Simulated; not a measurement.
# Migration path: V_S in Sr₂SiS₄

An S vacancy in Sr₂SiS₄ (P2₁/m), in a supercell of 56 atoms with charge +2. A path for an S atom between two relaxed sites was found by the nudged elastic band method with three images, the highest of which climbs to the saddle (PBEsol). Points are images; the line only guides the eye.

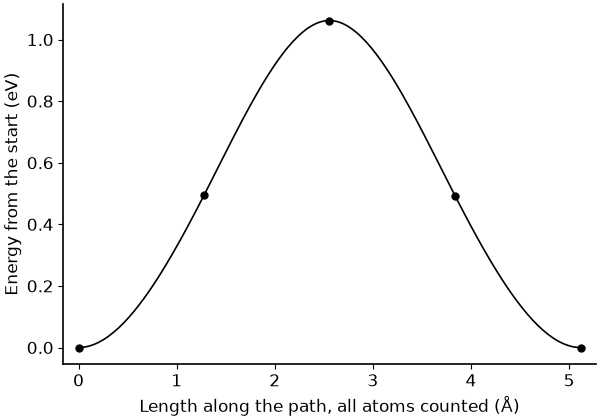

The barrier is 1.06 eV, the same both ways to within 0.01 eV. At the highest image the moving S atom is 2.02 Å from its nearest neighbour, a Si atom, against 2.10 Å at the start. With an assumed attempt frequency of 10¹³ per second, that means practically no hops at 300 K. No image-charge correction is applied; it largely cancels along a path at fixed charge.

Unless a measurement is named, the values are calculated.

The run (nudged elastic band, PBEsol, Sr16Si8S31, 55 atoms, charge +2, k-mesh 1×1×1, cutoff 420 eV) took 3.5 min on 8 threads of Arm Neoverse V2, shared host.
